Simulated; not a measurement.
# CH₃F₃MoO₂: one molecule under many settings, part 2 of 2

Gaussian basis; the settings change from run to run. Earlier steps stand in the parts before.

### 6 B3LYP/def2-SVP

Options: atoms shaken by 0.15 Å, high accuracy, the search for lower states set to off.

in.yaml

```yaml
crystal:
  periodic: [false, false, false]
  atoms:
    - {symbol: C, position_ang: [0.559473, -1.790891, -0.155155]}
    - {symbol: O, position_ang: [-0.609366, -0.923052, -0.013242]}
    - {symbol: Mo, position_ang: [-0.619590, 1.102493, 0.001033]}
    - {symbol: O, position_ang: [-2.181902, 1.368767, -0.654886]}
    - {symbol: F, position_ang: [-0.038103, 2.923380, -0.165941]}
    - {symbol: F, position_ang: [-0.786435, 1.390847, 1.709521]}
    - {symbol: F, position_ang: [0.586709, 1.161207, -1.270084]}
    - {symbol: H, position_ang: [1.420535, -1.407789, -0.440617]}
    - {symbol: H, position_ang: [-0.000444, -2.535048, 0.197386]}
    - {symbol: H, position_ang: [0.993672, -1.514059, 1.335207]}
basis:
  gaussian: {orbitals: def2-SVP}
hamiltonian: {xc: {name: B3LYP}}
accuracy: high
scf: {lower_state_search: off}
```

On the command line:

```sh
dft run in.yaml --threads 4 --pin off --events-out ev --progress --plain --max-ram 11315MiB
```

Standard output, cut to the lines that bear on the results:

```text
Functional definition: B3LYP
  name "B3LYP"
  cite "Stephens, Devlin, Chabalowski & Frisch, J. Phys. Chem. 98, 11623 (1994) doi:10.1021/j100096a001"
  cite "Becke, Phys. Rev. A 38, 3098 (1988) doi:10.1103/PhysRevA.38.3098"
  cite "Lee, Yang & Parr, Phys. Rev. B 37, 785 (1988) doi:10.1103/PhysRevB.37.785"
  cite "Vosko, Wilk & Nusair, Can. J. Phys. 58, 1200 (1980) doi:10.1139/p80-159"
[...]
3003 factors; integrals over basis functions are off by at most 3.3e-8 eV
[...]
mean field -15177.02540381 eV, -557.7453962327 hartree, gradient 6.0e-8 eV, S^2 0.000000; 0 other end points of the search recorded, 0 dependent functions left out
reference -15177.02544987 eV, -557.7453979254 hartree; 33, 33 occupied and 97, 97 virtual orbitals, 3003 factors
Total energy: -15177.02544987 eV, -557.7453979254 hartree
Checks for a lower state left out: stability, starts, cluster_reference, orbital_swaps, neighbouring_geometries, increment
```

Wall time 2.6 s (4 threads of Intel Xeon 6975P-C, shared host); peak memory 0.57 GiB.

### 7 wB97X/def2-SVP

Set apart from the defaults: charge -1, multiplicity 2.

in.yaml

```yaml
crystal:
  periodic: [false, false, false]
  atoms:
    - {symbol: C, position_ang: [0.577157, -1.591993, 0.191011]}
    - {symbol: O, position_ang: [-0.448278, -0.650345, 0.025976]}
    - {symbol: Mo, position_ang: [-0.570214, 1.165413, -0.156870]}
    - {symbol: O, position_ang: [-2.060642, 1.381095, -0.823215]}
    - {symbol: F, position_ang: [0.159339, 2.858517, -0.062443]}
    - {symbol: F, position_ang: [-0.756786, 1.330739, 1.675971]}
    - {symbol: F, position_ang: [0.661749, 0.966498, -1.537329]}
    - {symbol: H, position_ang: [1.358189, -1.408524, -0.554281]}
    - {symbol: H, position_ang: [0.159241, -2.589427, 0.048830]}
    - {symbol: H, position_ang: [1.003246, -1.513273, 1.195347]}
basis:
  gaussian: {orbitals: def2-SVP}
total_charge: -1
magnetization: {spin_polarized: true, initial_magnetization: 1}
hamiltonian: {xc: {name: wB97X}}
output: {forces: true}
```

Launched as before.

Standard output, cut to the lines that bear on the results:

```text
Functional definition: wB97X
  name "wB97X"
  cite "Chai & Head-Gordon, J. Chem. Phys. 128, 084106 (2008) doi:10.1063/1.2834918"
  cite "Becke, J. Chem. Phys. 107, 8554 (1997) doi:10.1063/1.475007"
[...]
  # The coefficients of nought are those of the uniform gas.
[...]
      + exact_x_lr(omega)
[...]
      + integral(e_c_pw_opposite_spin*poly(b97_u_opposite, 1, cos1, cos2, cos3, cos4))
1268 factors; integrals over basis functions are off by at most 1.4e-3 eV
279 factors; integrals over basis functions are off by at most 8.7e-6 eV
[...]
mean field -15179.65352275 eV, -557.8419778222 hartree, gradient 3.0e-5 eV, S^2 0.753051; 4 other end points of the search recorded, 0 dependent functions left out
[...]
reference -15179.65346588 eV, -557.8419757325 hartree; 34, 33 occupied and 96, 97 virtual orbitals, 1268 factors
Total energy: -15179.65346588 eV, -557.8419757325 hartree
Atom 0 at     0.577157    -1.591993     0.191011 Å, force    -1.234875     1.344322    -0.478569 eV/Å
Atom 1 at    -0.448278    -0.650345     0.025976 Å, force     0.955157    -4.315543     1.110743 eV/Å
Atom 2 at    -0.570214     1.165413    -0.156870 Å, force    -2.171546     1.835781    -1.710618 eV/Å
Atom 3 at    -2.060642     1.381095    -0.823215 Å, force    -1.189130     0.136795    -0.515563 eV/Å
Atom 4 at     0.159339     2.858517    -0.062443 Å, force     1.213074     2.307823     0.444006 eV/Å
Atom 5 at    -0.756786     1.330739     1.675971 Å, force    -0.011478     0.005016     2.442695 eV/Å
Atom 6 at     0.661749     0.966498    -1.537329 Å, force     1.631558    -0.447255    -1.475640 eV/Å
Atom 7 at     1.358189    -1.408524    -0.554281 Å, force     0.466018    -0.139535    -0.223452 eV/Å
Atom 8 at     0.159241    -2.589427     0.048830 Å, force     0.024873    -0.557957    -0.015137 eV/Å
Atom 9 at     1.003246    -1.513273     1.195347 Å, force     0.316349    -0.169447     0.421534 eV/Å
Dipole moment:     0.335802    -0.577922     0.127267 e Å
```

Run time: 8.5 s. Hardware: 4 threads of Intel Xeon 6975P-C, shared host; peak memory 0.68 GiB.

Largest force 4.557 eV/Å, ⟨S²⟩ 0.753.

### 8 r2SCANh/def2-mTZVPP

Edit in.yaml of step 7 so:

```diff
@@ -14,6 +14,4 @@
 basis:
-  gaussian: {orbitals: def2-SVP}
-total_charge: -1
-magnetization: {spin_polarized: true, initial_magnetization: 1}
-hamiltonian: {xc: {name: wB97X}}
+  gaussian: {orbitals: def2-mTZVPP}
+hamiltonian: {xc: {name: r2SCANh}}
 output: {forces: true}
```

Launched as before.

Standard output, cut to the lines that bear on the results:

```text
Functional definition: r2SCANh
  name "r2SCANh"
  cite "Bursch, Neugebauer, Ehlert & Grimme, J. Chem. Phys. 156, 134105 (2022) doi:10.1063/5.0086040"
  cite "Furness, Kaplan, Ning, Perdew & Sun, J. Phys. Chem. Lett. 11, 8208 (2020) doi:10.1021/acs.jpclett.0c02405"
  cite "Furness, Kaplan, Ning, Perdew & Sun, J. Phys. Chem. Lett. 11, 9248 (2020) doi:10.1021/acs.jpclett.0c03077"
  parent r2scan
[...]
1411 factors; their error is unknown
[...]
mean field -15191.03211790 eV, -558.2601334815 hartree, gradient 3.4e-5 eV, S^2 0.000000; 0 other end points of the search recorded, 0 dependent functions left out
[...]
reference -15191.03213827 eV, -558.2601342299 hartree; 33, 33 occupied and 154, 154 virtual orbitals, 1411 factors
Total energy: -15191.03213827 eV, -558.2601342299 hartree
Atom 0 at     0.577157    -1.591993     0.191011 Å, force     0.177718    -0.117230     0.033111 eV/Å
Atom 1 at    -0.448278    -0.650345     0.025976 Å, force    -0.127620    -0.752957     0.037054 eV/Å
Atom 2 at    -0.570214     1.165413    -0.156870 Å, force     0.740872    -0.018383     0.338950 eV/Å
Atom 3 at    -2.060642     1.381095    -0.823215 Å, force    -1.394401     0.197459    -0.615810 eV/Å
Atom 4 at     0.159339     2.858517    -0.062443 Å, force     0.271966     0.634904     0.025555 eV/Å
Atom 5 at    -0.756786     1.330739     1.675971 Å, force    -0.077387     0.076095     0.686304 eV/Å
Atom 6 at     0.661749     0.966498    -1.537329 Å, force     0.446939    -0.067978    -0.494728 eV/Å
Atom 7 at     1.358189    -1.408524    -0.554281 Å, force    -0.024677     0.013397     0.010231 eV/Å
Atom 8 at     0.159241    -2.589427     0.048830 Å, force    -0.001272     0.029081     0.001201 eV/Å
Atom 9 at     1.003246    -1.513273     1.195347 Å, force    -0.012138     0.005612    -0.021869 eV/Å
Dipole moment:     0.269539    -0.761192     0.115386 e Å
```

It took 3.5 s on 4 threads of Intel Xeon 6975P-C, shared host; peak memory 0.57 GiB.

Largest force 1.537 eV/Å, dipole 3.92 D.

### 9 LC-wPBE/def2-TZVP

Options: multiplicity 3.

Edit in.yaml of step 8 so:

```diff
@@ -14,4 +14,5 @@
 basis:
-  gaussian: {orbitals: def2-mTZVPP}
-hamiltonian: {xc: {name: r2SCANh}}
+  gaussian: {orbitals: def2-TZVP}
+magnetization: {spin_polarized: true, initial_magnetization: 2}
+hamiltonian: {xc: {name: LC-wPBE}}
 output: {forces: true}
```

Launched as before.

Standard output, cut to the lines that bear on the results:

```text
Functional definition: LC-wPBE
  name "LC-wPBE"
  cite "Vydrov & Scuseria, J. Chem. Phys. 125, 234109 (2006) doi:10.1063/1.2409292"
  cite "Heyd & Scuseria, J. Chem. Phys. 120, 7274 (2004) doi:10.1063/1.1668634"
  cite "Ernzerhof & Perdew, J. Chem. Phys. 109, 3313 (1998) doi:10.1063/1.476928"
  cite "Perdew, Burke & Ernzerhof, Phys. Rev. Lett. 77, 3865 (1996) doi:10.1103/PhysRevLett.77.3865"
  parent pbe
[...]
1390 factors; their error is unknown
429 factors; integrals over basis functions are off by at most 2.0e-5 eV
[...]
mean field -15186.86533346 eV, -558.1070069775 hartree, gradient 3.5e-6 eV, S^2 2.008139; 2 other end points of the search recorded, 0 dependent functions left out
[...]
reference -15186.86533347 eV, -558.1070069779 hartree; 34, 32 occupied and 210, 212 virtual orbitals, 1390 factors
Total energy: -15186.86533347 eV, -558.1070069779 hartree
Atom 0 at     0.577157    -1.591993     0.191011 Å, force    -1.142190    -0.394087    -0.586851 eV/Å
Atom 1 at    -0.448278    -0.650345     0.025976 Å, force     1.907833    -8.054023     1.405279 eV/Å
Atom 2 at    -0.570214     1.165413    -0.156870 Å, force    -2.889881     9.324355    -2.367047 eV/Å
Atom 3 at    -2.060642     1.381095    -0.823215 Å, force     0.319620    -0.499620     0.146121 eV/Å
Atom 4 at     0.159339     2.858517    -0.062443 Å, force     0.595768     0.954955     0.315946 eV/Å
Atom 5 at    -0.756786     1.330739     1.675971 Å, force     0.099580    -0.929033     1.497072 eV/Å
Atom 6 at     0.661749     0.966498    -1.537329 Å, force     0.900080    -1.177537    -0.717082 eV/Å
Atom 7 at     1.358189    -1.408524    -0.554281 Å, force     0.122483     0.352740     0.085624 eV/Å
Atom 8 at     0.159241    -2.589427     0.048830 Å, force     0.017244     0.047472     0.091463 eV/Å
Atom 9 at     1.003246    -1.513273     1.195347 Å, force     0.069463     0.374777     0.129474 eV/Å
Dipole moment:     0.529837    -1.698835     0.246928 e Å
```

Wall time 12 s (4 threads of Intel Xeon 6975P-C, shared host); peak memory 1 GiB.

Largest force 10.045 eV/Å, dipole 8.63 D, ⟨S²⟩ 2.008.

### 10 All runs side by side

```
                level  charge  multiplicity  geometry  functions  energy (eV)   time
      RPBE/def2-mTZVP       0             1   relaxed        166   -15199.312  1.6 s
PBE-QIDH/x2c-TZVPPall       0             1   relaxed        307  -123482.345   24 s
   PBE0-DH/def2-mTZVP       0             1   relaxed        166   -15179.532  7.5 s
   r2SCANh/def2-TZVPP       0             1    shaken        284   -15188.713   23 s
       B3LYP/def2-SVP       0             1    shaken        130   -15177.025  2.6 s
       wB97X/def2-SVP      -1             2   relaxed        130   -15179.653  8.5 s
  r2SCANh/def2-mTZVPP       0             1   relaxed        187   -15191.032  3.5 s
    LC-wPBE/def2-TZVP       0             3   relaxed        244   -15186.865   12 s
```

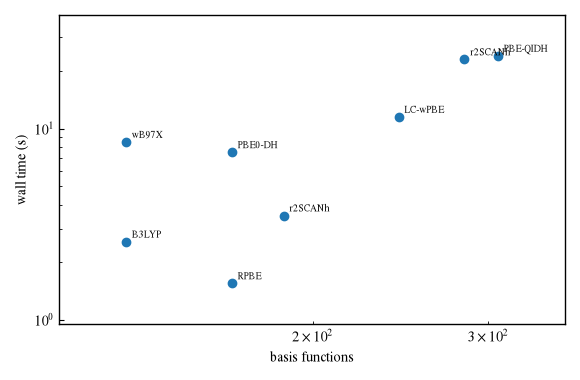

Wall time against the number of basis functions (shared host).

### 11 Outcome

What follows sums up all 2 parts.

```
                                         quantity                        value
                                             runs                            8
                                         quickest       RPBE/def2-mTZVP, 1.6 s
                                          slowest  PBE-QIDH/x2c-TZVPPall, 24 s
spread of total energies, same state and geometry                  108302.8 eV
                  dipole, same state and geometry               3.83 to 3.98 D
```

In words: Run time spans a factor of 15, from RPBE/def2-mTZVP to PBE-QIDH/x2c-TZVPPall. The jobs differ in tasks and options as well as level. Total energies at one charge and spin differ by 108303 eV between levels, so only differences within one level mean anything. Some of these runs are scalar-relativistic and others not, which shifts the totals of all-electron atoms past neon by several eV an atom and more; core potentials, where a basis has them, take the core out of the total altogether. At the PBE0-D4/def2-TZVP geometry and in the same state, the sound runs without point charges leave forces up to 2.72 eV/Å (RPBE/def2-mTZVP), against 11.4 eV/Å where the atoms were moved. At that geometry and state the dipole changes by 4 % between the lowest and highest value.
